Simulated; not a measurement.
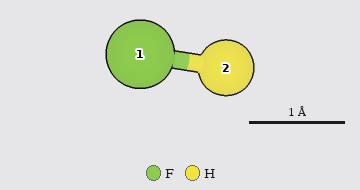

Figure 1. The structure as given in the input (ball-and-stick view, seen at a tilt; atoms are numbered from 1 in the order of the input). Bond lengths as drawn: F–H 0.96 Å.

# Run report: HF, geometry relaxation

- system: HF
- method: RKS PBE0-D4/def2-TZVP

Figures and captions count atoms from 1; the log counts them from 0 in places.

### Input
```yaml
crystal:
  periodic: [false, false, false]
  atoms:
    - {symbol: F, position_ang: [1.162818, -3.202185, 0.331404]}
    - {symbol: H, position_ang: [1.136812, -2.258434, 0.176768]}
basis:
  gaussian: {orbitals: def2-TZVP}
hamiltonian: {xc: pbe0, dispersion: d4}
relax: {f_tol: 0.005, max_steps: 200}
```

Hardware: 4 threads of AMD EPYC, 180 GiB of memory available, shared host.

Launched with:
```bash
dft run in.yaml --threads 4 --pin off --events-out ev --progress --plain --max-ram 9574MiB
```

### The program's output
```
Functional definition: PBE0
  name "PBE0"
  cite "Adamo & Barone, J. Chem. Phys. 110, 6158 (1999) doi:10.1063/1.478522"
  cite "Perdew, Burke & Ernzerhof, Phys. Rev. Lett. 77, 3865 (1996) doi:10.1103/PhysRevLett.77.3865"
  parent pbe
  parameter a = 0.25
  parameter kappa = 0.804
  parameter beta = 0.06672455060314922
  exchange = (1 - a)*pbe_x(kappa = kappa, mu = beta*pi^2/3) + a*exact_x
  correlation = pbe_c(beta = beta)
200 factors; their error is unknown
mean field evaluation 1: about -2730.3758 eV, gradient 3.1e1 eV
mean field evaluation 2: about -2728.9656 eV, gradient 4.6e1 eV
mean field evaluation 4: about -2731.7517 eV, gradient 1.4e-1 eV
mean field evaluation 8: about -2731.7643 eV, gradient 1.3e-3 eV
mean field -2731.76434785 eV, -100.3904881270 hartree, gradient 7.3e-6 eV, S^2 0.000000; 0 other end points of the search recorded, 0 dependent functions left out
the calculation of the forces begins
reference -2731.76435679 eV, -100.3904884556 hartree; 5, 5 occupied and 32, 32 virtual orbitals, 200 factors
relax step   1: F+E_penalty+E_count = -2731.76587312 eV  Δ(F+E_penalty+E_count) = +0.000e0 eV  max|allowed force component| = 1.925e0 eV/Å  Δτ_max = 0.0000 Å  (21 SCF iters, accepted)
these checks for a lower state are left out or cut short: starts, cluster_reference, orbital_swaps, neighbouring_geometries, increment
200 factors; their error is unknown
mean field evaluation 16: about -2731.7997 eV, gradient 1.9e-1 eV
mean field -2731.79968321 eV, -100.3917866775 hartree, gradient 2.5e-5 eV, S^2 0.000000; 0 other end points of the search recorded, 0 dependent functions left out
the calculation of the forces begins
reference -2731.79969177 eV, -100.3917869920 hartree; 5, 5 occupied and 32, 32 virtual orbitals, 200 factors
relax step   2: F+E_penalty+E_count = -2731.80119920 eV  Δ(F+E_penalty+E_count) = -3.533e-2 eV  max|allowed force component| = 4.782e-1 eV/Å  Δτ_max = 0.0142 Å  (24 SCF iters, accepted)
these checks for a lower state are left out or cut short: starts, cluster_reference, orbital_swaps, neighbouring_geometries, increment
200 factors; their error is unknown
mean field -2731.80167985 eV, -100.3918600529 hartree, gradient 2.5e-5 eV, S^2 0.000000; 0 other end points of the search recorded, 0 dependent functions left out
the calculation of the forces begins
reference -2731.80168828 eV, -100.3918603625 hartree; 5, 5 occupied and 32, 32 virtual orbitals, 200 factors
relax step   3: F+E_penalty+E_count = -2731.80319288 eV  Δ(F+E_penalty+E_count) = -1.994e-3 eV  max|allowed force component| = 4.917e-2 eV/Å  Δτ_max = 0.0045 Å  (25 SCF iters, accepted)
these checks for a lower state are left out or cut short: starts, cluster_reference, orbital_swaps, neighbouring_geometries, increment
200 factors; their error is unknown
mean field evaluation 32: about -2731.8017 eV, gradient 1.9e-1 eV
mean field -2731.80169049 eV, -100.3918604438 hartree, gradient 2.5e-5 eV, S^2 0.000000; 0 other end points of the search recorded, 0 dependent functions left out
the calculation of the forces begins
reference -2731.80169894 eV, -100.3918607542 hartree; 5, 5 occupied and 32, 32 virtual orbitals, 200 factors
relax step   4: F+E_penalty+E_count = -2731.80320397 eV  Δ(F+E_penalty+E_count) = -1.109e-5 eV  max|allowed force component| = 3.309e-2 eV/Å  Δτ_max = 0.0007 Å  (25 SCF iters, accepted)
these checks for a lower state are left out or cut short: starts, cluster_reference, orbital_swaps, neighbouring_geometries, increment
200 factors; their error is unknown
mean field -2731.80169997 eV, -100.3918607921 hartree, gradient 2.5e-5 eV, S^2 0.000000; 0 other end points of the search recorded, 0 dependent functions left out
the calculation of the forces begins
reference -2731.80170840 eV, -100.3918611022 hartree; 5, 5 occupied and 32, 32 virtual orbitals, 200 factors
relax step   5: F+E_penalty+E_count = -2731.80321326 eV  Δ(F+E_penalty+E_count) = -9.295e-6 eV  max|allowed force component| = 4.133e-5 eV/Å  Δτ_max = 0.0003 Å  (24 SCF iters, accepted)
200 factors; their error is unknown
mean field evaluation 64: about -2731.8017 eV, gradient 6.9e-6 eV
```

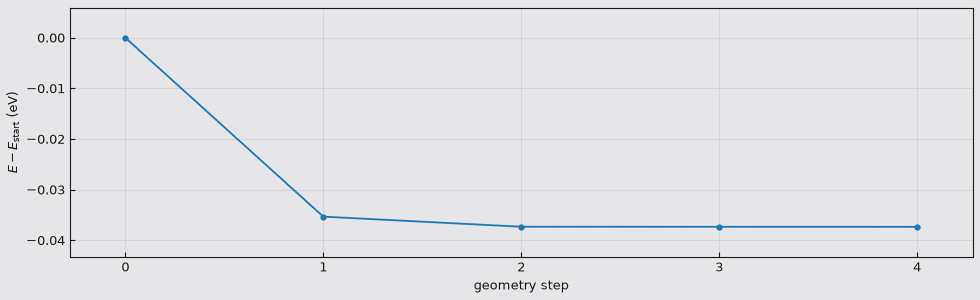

Figure 2. Progress of the relaxation, step by step (the first geometry is step 0 here and step 1 in the log).

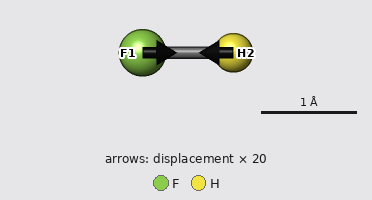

Figure 3. The starting structure with the displacements as black arrows, magnified 20 times (ball-and-stick view, seen on its broad side). The two geometries are laid on each other by the best rigid fit. The largest moves after the best rigid fit, 0.018 Å, are those of F1 and H2. Largest moves by element: F 0.018 Å, H 0.018 Å. Among the contacts that change: F1–H2 0.957 → 0.920 Å. The energy falls by 0.037 eV in 4 geometry steps. The largest force component goes from 1.9 to under 0.0001 eV/Å. (Atoms are counted from 1 in the order of the input.)

```
mean field -2731.80169997 eV, -100.3918607921 hartree, gradient 2.5e-5 eV, S^2 0.000000; 1 other end points of the search recorded, 0 dependent functions left out
the calculation of the forces begins
reference -2731.80170840 eV, -100.3918611022 hartree; 5, 5 occupied and 32, 32 virtual orbitals, 200 factors
Total energy: -2731.80322170 eV, -100.3919167147 hartree
Atom 0 at     1.162320    -3.184115     0.328443 Å, force    -0.000001     0.000041    -0.000007 eV/Å
Atom 1 at     1.137310    -2.276504     0.179729 Å, force     0.000001    -0.000041     0.000007 eV/Å
Dipole moment:    -0.010896     0.395404    -0.064788 e Å
```

### Trajectory as extended XYZ (Å, eV, eV/Å), 5 frames, from step=1 to step=5
```
2
Properties=species:S:1:pos:R:3:forces:R:3 step=1 energy=-2731.76587
F     1.1628   -3.2022    0.3314   -0.0530   1.9246  -0.3154
H     1.1368   -2.2584    0.1768    0.0530  -1.9246   0.3154
2
Properties=species:S:1:pos:R:3:forces:R:3 step=2 energy=-2731.80120
F     1.1624   -3.1882    0.3291   -0.0132   0.4782  -0.0784
H     1.1372   -2.2724    0.1791    0.0132  -0.4782   0.0784
2
Properties=species:S:1:pos:R:3:forces:R:3 step=3 energy=-2731.80319
F     1.1623   -3.1837    0.3284    0.0014  -0.0492   0.0081
H     1.1373   -2.2769    0.1798   -0.0014   0.0492  -0.0081
2
Properties=species:S:1:pos:R:3:forces:R:3 step=4 energy=-2731.80320
F     1.1623   -3.1844    0.3285   -0.0009   0.0331  -0.0054
H     1.1373   -2.2762    0.1797    0.0009  -0.0331   0.0054
2
Properties=species:S:1:pos:R:3:forces:R:3 step=5 energy=-2731.80321
F     1.1623   -3.1841    0.3284    0.0000   0.0000   0.0000
H     1.1373   -2.2765    0.1797    0.0000   0.0000   0.0000
```

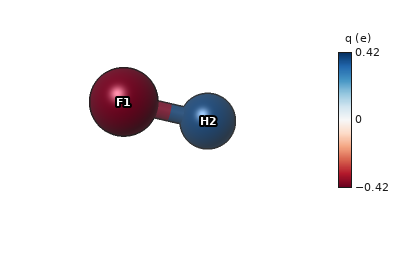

Figure 4. Mulliken charges, as the colour of each atom (ball-and-stick view, seen at an oblique angle; atoms are numbered from 1 in the order of the input). By element: F −0.40 and H +0.40 e.

### Results in brief

- outcome: converged
- total energy: −2731.8032 eV
- mean-field energy: −2731.8017 eV
- dispersion energy: −0.0015 eV
- SCF solution under orbital rotations: stable
- largest force (length of the vector) at the end: under 0.001 eV/Å
- dipole moment: 1.93 D
- wall time: 3.6 s (CPU time 4.1 s)
- peak memory: 0.49 GiB
